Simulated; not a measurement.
# Relaxation around C on the O site in ThSO

C on the O site in ThSO, a crystal with space group P4/nmm: neutral, in a supercell of 48 atoms whose total spin moment was set to 2 μB. The atoms were relaxed with r²SCAN.

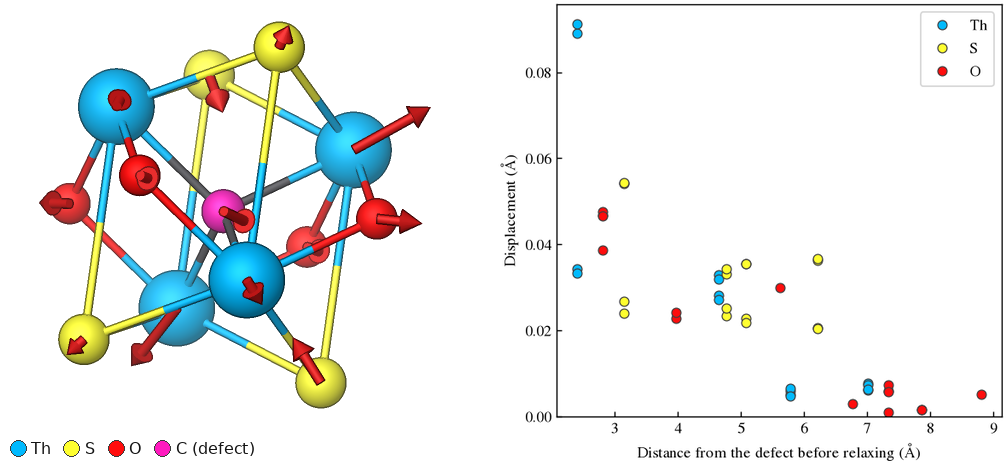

Left: the surroundings of the defect before relaxing, with arrows 16 times as long as the displacements. Right: how far each other atom moves.

The nearest neighbours of the C atom are four Th. Their distance from it grows from 2.40 to 2.45 Å on average. The largest displacement of another atom is 0.09 Å; beyond 4.0 Å, half the shortest distance between a defect and its periodic image, no atom moves by more than 0.04 Å.

Measured cost: 3.4 min on 4 threads of Arm Neoverse V1, shared host (relaxation of atoms, r2SCAN, spin-polarised, Th16CS16O15, 48 atoms, k-mesh 1×1×1, cutoff 500 eV).
